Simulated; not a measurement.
# Structure of Rb₄CdBr₆

Rb₄CdBr₆ (space group R3̄c, No. 167), a = 12.582 Å and c = 15.800 Å. This is the relaxed structure, by LDA.

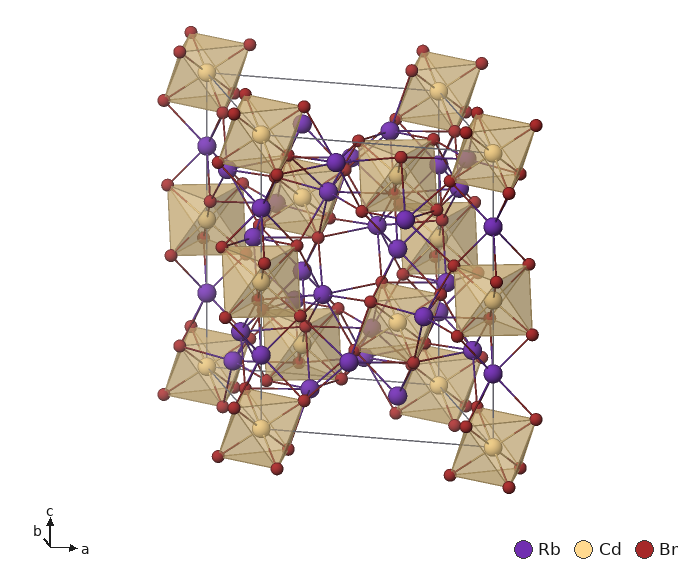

The Cd atoms sit inside the shaded polyhedra. Thin lines mark the conventional cell. Atoms beyond the cell are drawn where they complete the neighbours of those inside.

Of the 24 Rb atoms in the cell, 18 have eight Br neighbours, four at 3.36–3.38 Å and four at 3.48–3.49 Å. The other 6 have six Br neighbours, 3.26 Å away. Each Cd has six Br neighbours, 2.76 Å away, at the corners of a regular octahedron. No two CdBr₆ octahedra have an atom in common. Each Br is bound to one Cd and five Rb. Taken together, the bonds run through the whole crystal in three dimensions.

With 6 formula units in a cell of 2166.1 Å³ the density is 4.29 g/cm³. The run says nothing on whether this crystal structure is the stable one.

Run time: 28 s on 4 threads of Intel Xeon Platinum 8488C (Sapphire Rapids), shared host (cell relaxation, LDA, Rb4CdBr6, 22 atoms, k-mesh 3×3×3, cutoff 420 eV).
